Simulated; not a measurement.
# Co: an axial (c/a) deformation path, part 2 of 2

The task, for Co: look for other minima along an axial (c/a) path.

DFT PBE, scalar-relativistic, plane waves, PAW.

### 8 At ρ = 0.920

Contents of input.yaml:

```yaml
crystal:
  lattice:
    - [2.5574680757, 0.0, 0.0]
    - [-1.2787340378, 2.2148323229, 0.0]
    - [0.0, 0.0, 3.8435834778]
  atoms:
    - { symbol: Co, position: [0.6666666667, 0.3333333333, 0.259861], spin: 1.93 }
    - { symbol: Co, position: [0.3333333333, 0.6666666667, 0.740139], spin: 1.93 }
basis:
  ecutwfc: 420
kpoints:
  mp_grid: { grid: [24, 24, 14] }
hamiltonian:
  xc: pbe
scf:
  occupations: { method: gaussian, width: 0.15 }
output:
  forces: true
  stress: true
  eigenvalues: true
  populations: true
magnetization:
  spin_polarized: true
```

On the command line:

```bash
$ dft run input.yaml --threads 1 --pin off --max-ram 2560MiB --backend cpu --events-out ev --progress --plain --runs-dir out
```

Output (excerpt; [...] marks lines left out):

```text
[...]
SCF converged after 10 iterations
Magnetization: 3.1983 μB (18.5992 up, 15.4008 down)
Absolute magnetization: 3.5373 μB (∫|ρ↑−ρ↓|, with the PAW one-centre terms)
Spin contamination: 0.0571 ħ² per cell (⟨S²⟩ above its minimum at these occupations)
Per-site moments (μB) at R_I (Å): [(1.6787829976151207, 0.975096968347447), (1.6787829976151205, 0.975096968347447)]
Free energy (F): -10252.217094 eV
[...]
E sigma→0 (E₀):  -10252.208308 eV
Entropy (-TS):   -0.017572 eV (-8.786 meV/atom)
Fermi energy:    18.619532 eV
[...]
--- Forces (eV/Å), atoms counted from 1 ---
  atom   1  Co     0.00000000    -0.00000000    -0.73132190
  atom   2  Co    -0.00000000     0.00000000     0.73132190
[...]
--- Stress (GPa, compression-positive) ---
       -5.569668       0.000000       0.000000
        0.000000      -5.569668       0.000000
        0.000000       0.000000      15.950010
  P = ⅓ Tr σ = 1.6036 GPa (16.036 kbar)
--- Band table (eV; the first three rows and the last of 1552) ---
  k-point 0 ↑: bands = ["-77.4353", "-77.3560", "-40.8493", "-40.5941", "-40.5941", "-40.5200", "-40.5200", "-40.4531", "9.6273", "13.4791", "15.9552", "15.9552", "16.2857", "16.2857", "16.3568", "16.5386", "16.5386", "17.8793", "17.8793", "19.3553", "25.9563", "39.4258", "41.1992"]
[...]
--- Löwdin populations: 2 sites ---
  site symbol       q [e]    m [muB]
     0     Co     16.7849     1.6642
     1     Co     16.7849     1.6642
  spilling = 0.012656 (of n_electrons = 34.000000)
```

Run time: 50 s. Hardware: 1 thread of Intel Xeon Platinum 8488C (Sapphire Rapids), shared host; peak memory 0.87 GiB.

### 9 At ρ = 1.100

Changes to input.yaml since step 8:

```diff
@@ -2,5 +2,5 @@
   lattice:
-    - [2.5574680757, 0.0, 0.0]
-    - [-1.2787340378, 2.2148323229, 0.0]
-    - [0.0, 0.0, 3.8435834778]
+    - [2.4095832483, 0.0, 0.0]
+    - [-1.2047916242, 2.0867603056, 0.0]
+    - [0.0, 0.0, 4.3298503835]
   atoms:
```

On the command line:

```bash
$ dft run input.yaml --threads 1 --pin off --max-ram 2560MiB --backend cpu --events-out ev --progress --plain --runs-dir out
```

Output (excerpt; [...] marks lines left out):

```text
Warning: RAYON_NUM_THREADS=1 ignored (pool sized by the plan → 1); use --threads N
[...]
[... 3 set-up lines as earlier in the session ...]
[...]
Crystal: 2 atoms, lattice volume = 21.771 Å³
Basis set: ecut = 420 eV, 393 PW (Γ), exchange–correlation on 36×36×60 points (8 copies of the dense FFT grid, shifted against one another)
Bands: 23, of which v1, the nominal top of the filled ones, is band 17 counted from 1 (16 counted from 0)
[... 2 set-up lines as earlier in the session ...]
Magnetic group: BNS 164.85 (UNI 1315), of the structure as read, at distance tolerance 2.8e-5 Å
k-points: 776 of 8064
[...]
Starting moments: Σ|m| = 3.86 μB on 2 of 2 sites
[...]
Absolute magnetization: 3.5850 μB (∫|ρ↑−ρ↓|, with the PAW one-centre terms)
Spin contamination: 0.0533 ħ² per cell (⟨S²⟩ above its minimum at these occupations)
Per-site moments (μB) at R_I (Å): [(1.710835150332512, 0.993953089932984), (1.7108351503325119, 0.993953089932984)]
Free energy (F): -10252.155786 eV
[...]
E sigma→0 (E₀):  -10252.145432 eV
Entropy (-TS):   -0.020708 eV (-10.354 meV/atom)
Fermi energy:    18.707253 eV
[...]
--- Forces (eV/Å), atoms counted from 1 ---
  atom   1  Co    -0.00000000     0.00000000    -0.28837912
  atom   2  Co     0.00000000     0.00000000     0.28837912
[...]
--- Stress (GPa, compression-positive) ---
       13.432999       0.000000       0.000000
        0.000000      13.432999       0.000000
       -0.000000      -0.000000     -16.736172
  P = ⅓ Tr σ = 3.3766 GPa (33.766 kbar)
--- Band table (eV; the first three rows and the last of 1552) ---
[... band rows left out ...]
[...]
--- Löwdin populations: 2 sites ---
  site symbol       q [e]    m [muB]
     0     Co     16.7792     1.7026
     1     Co     16.7792     1.7026
  spilling = 0.012991 (of n_electrons = 34.000000)
```

Wall time 48 s (1 thread of Intel Xeon Platinum 8488C (Sapphire Rapids), shared host); peak memory 0.87 GiB.

### 10 Point ρ = 0.960

Changes to input.yaml since step 9:

```diff
@@ -2,5 +2,5 @@
   lattice:
-    - [2.4095832483, 0.0, 0.0]
-    - [-1.2047916242, 2.0867603056, 0.0]
-    - [0.0, 0.0, 4.3298503835]
+    - [2.5214425999, 0.0, 0.0]
+    - [-1.2607212999, 2.1836333457, 0.0]
+    - [0.0, 0.0, 3.9541996042]
   atoms:
```

On the command line:

```bash
$ dft run input.yaml --threads 1 --pin off --max-ram 2560MiB --backend cpu --events-out ev --progress --plain --runs-dir out
```

Output (excerpt; [...] marks lines left out):

```text
[...]
SCF converged after 10 iterations
Magnetization: 3.2260 μB (18.6130 up, 15.3870 down)
Absolute magnetization: 3.5650 μB (∫|ρ↑−ρ↓|, with the PAW one-centre terms)
Spin contamination: 0.0579 ħ² per cell (⟨S²⟩ above its minimum at these occupations)
Per-site moments (μB) at R_I (Å): [(1.692612176190291, 0.9870619350601991), (1.6926121761902904, 0.9870619350601991)]
Free energy (F): -10252.278536 eV
[...]
E sigma→0 (E₀):  -10252.269879 eV
Entropy (-TS):   -0.017315 eV (-8.657 meV/atom)
Fermi energy:    18.626850 eV
[...]
--- Forces (eV/Å), atoms counted from 1 ---
  atom   1  Co    -0.00000000     0.00000000    -0.62031155
  atom   2  Co     0.00000000     0.00000000     0.62031155
[...]
--- Stress (GPa, compression-positive) ---
       -2.705666       0.000000      -0.000000
        0.000000      -2.705666      -0.000000
       -0.000000      -0.000000       7.421624
  P = ⅓ Tr σ = 0.6701 GPa (6.701 kbar)
--- Band table (eV; the first three rows and the last of 1552) ---
  k-point 0 ↑: bands = ["-77.4499", "-77.3824", "-40.8538", "-40.5861", "-40.5861", "-40.5266", "-40.5266", "-40.4932", "9.6211", "13.4593", "15.9782", "15.9782", "16.1495", "16.3047", "16.3047", "16.6119", "16.6119", "17.8283", "17.8283", "18.8328", "25.3048", "39.9604", "42.0816"]
[...]
--- Löwdin populations: 2 sites ---
  site symbol       q [e]    m [muB]
     0     Co     16.7819     1.6793
     1     Co     16.7819     1.6793
  spilling = 0.012827 (of n_electrons = 34.000000)
```

It took 43 s on 1 thread of Intel Xeon Platinum 8488C (Sapphire Rapids), shared host; peak memory 0.87 GiB.

### 11 The same system, input altered

Changes to input.yaml since step 10:

```diff
@@ -9,3 +9,3 @@
 basis:
-  ecutwfc: 420
+  ecutwfc: "120 eV"
 kpoints:
@@ -16,7 +16,7 @@
   occupations: { method: gaussian, width: 0.15 }
+  max_iter: 75
 output:
   forces: true
+  eigenvalues: true
   stress: true
-  eigenvalues: true
-  populations: true
 magnetization:
```

On the command line:

```bash
$ dft run input.yaml --threads 1 --pin off --max-ram 2560MiB --backend cpu --events-out ev --progress --plain --runs-dir out
```

Output (excerpt; [...] marks lines left out):

```text
Warning: basis.ecutwfc = 120 eV is below the records' recommended 420 eV, and the density's cutoff is lower with it unless basis.ecutrho_ratio is high enough to keep the records' density cutoff: compare with a run at a higher cutoff
Warning: RAYON_NUM_THREADS=1 ignored (pool sized by the plan → 1); use --threads N
[...]
[... 3 set-up lines as earlier in the session ...]
[...]
Crystal: 2 atoms, lattice volume = 21.771 Å³
Basis set: ecut = 120 eV, 67 PW (Γ), exchange–correlation on 20×20×30 points (8 copies of the dense FFT grid, shifted against one another)
Bands: 23, of which v1, the nominal top of the filled ones, is band 17 counted from 1 (16 counted from 0)
[... 2 set-up lines as earlier in the session ...]
Magnetic group: BNS 164.85 (UNI 1315), of the structure as read, at distance tolerance 2.8e-5 Å
k-points: 776 of 8064
[...]
Starting moments: Σ|m| = 3.86 μB on 2 of 2 sites
[...]
WARN: the starting moments were not kept: the SCF closed with an absolute magnetisation of 1.3e-6 μB, where they sum to 3.86 μB in size (2 sites). That is at most 0.1 of that sum. Measured as dr2_m measures the in/out step, that magnetisation stands 5.3e-13 eV from none, at or under the [...]
SCF converged after 13 iterations
Magnetization: 0.0000 μB (17.0000 up, 17.0000 down)
Absolute magnetization: 0.0000 μB (∫|ρ↑−ρ↓|, with the PAW one-centre terms)
Spin contamination: 0.0000 ħ² per cell (⟨S²⟩ above its minimum at these occupations)
Per-site moments (μB) at R_I (Å): [(5.099249406984762e-7, 0.9870619350601991), (5.099249406984763e-7, 0.9870619350601991)]
Free energy (F): -9678.441117 eV
[...]
E sigma→0 (E₀):  -9678.430730 eV
Entropy (-TS):   -0.020774 eV (-10.387 meV/atom)
Fermi energy:    19.444597 eV
[...]
--- Forces (eV/Å), atoms counted from 1 ---
  atom   1  Co    -0.00000000    -0.00000000    28.87121438
  atom   2  Co     0.00000000     0.00000000   -28.87121438
[...]
--- Stress (GPa, compression-positive) ---
     -315.986146       0.000000      -0.000000
        0.000000    -315.986146       0.000000
       -0.000000       0.000000    -596.511640
  P = ⅓ Tr σ = -409.4946 GPa (-4094.946 kbar)
--- Band table (eV; the first three rows and the last of 1552) ---
[... band rows left out ...]
[...]
```

It took 20 s on 1 thread of Intel Xeon Platinum 8488C (Sapphire Rapids), shared host; peak memory 0.53 GiB.

### 12 A look at that input

The run converged and reported no error, with warnings (cutoff below recommended, seeded moment not kept). It gives a pressure of -409 GPa and a largest force of 28.9 eV/Å, far from the sound run.

The suspect setting: basis.ecutwfc is 120 eV. The basis cutoff is far too low: the plane waves can't represent the orbitals near the cores. The potentials' recommended cutoff is 420 eV.

The way back: set basis.ecutwfc to 420.

| run | ending | energy change | pressure (GPa) | gap (eV) | abs. moment (μB) | force (eV/Å) | cycles | time |
| --- | --- | --- | --- | --- | --- | --- | --- | --- |
| step 10 | converged | 0 | 0.7 | 0.00 | 3.57 | 0.62 | 10 | 43 s |
| altered | converged | +286.92 eV/atom | -409.5 | 0.00 | 0.00 | 28.87 | 13 | 20 s |

Changing the cutoff moves the energy by +286.92 eV/atom, and the pressure goes from 0.7 to -409.5 GPa, the absolute moment goes from 3.57 to 0.00 μB and the largest force goes from 0.62 to 28.87 eV/Å. The lower cutoff gives the higher energy: the smaller basis describes the state less well. The log warns that the cutoff is under what these potentials recommend, so the shift is basis error. Cost: 13 SCF cycles against 10, 20 s against 43 s.

### 13 All points together

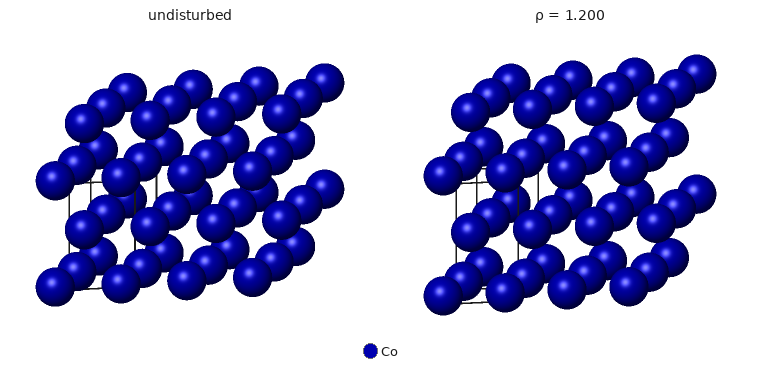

The undisturbed cell and the costliest point of the scan, at one scale, with neighbouring cells.

All points in order; energies are free energies above the reference cell:

| ρ | ΔE (meV/atom) | pressure (GPa) | moment (μB/cell) | space group |
| --- | --- | --- | --- | --- |
| 0.850 | 146.8 | 5.6 | 3.19 | P-3m1 |
| 0.920 | 38.4 | 1.6 | 3.20 | P-3m1 |
| 0.960 | 7.7 | 0.7 | 3.23 | P-3m1 |
| 1.000 | 0.0 | 0.5 | 3.25 | P-3m1 |
| 1.100 | 69.1 | 3.4 | 3.28 | P-3m1 |
| 1.200 | 236.5 | 10.5 | 3.31 | P-3m1 |

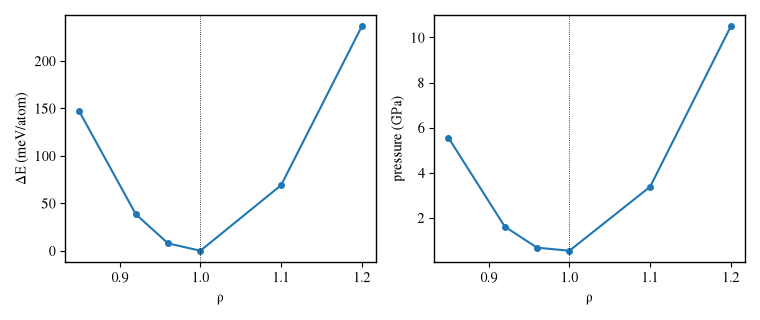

ΔE and pressure along the scan.

### 14 Outcome

What follows sums up all 2 parts.

| quantity | value |
| --- | --- |
| highest point | 236.5 meV/atom at ρ = 1.200 |
| step 5, run with mp_grid.shift [0.5, 0.5, 0.5], xc pbesol, ecutwfc left out (against step 4) | out of time, 11 SCF cycles |
| step 11, run with ecutwfc 120 eV (against step 10) | converged, 13 SCF cycles; not a sound result |

The undisturbed cell stays the lowest of the sampled points. No sampled point inside the path is a dip, apart from those named.
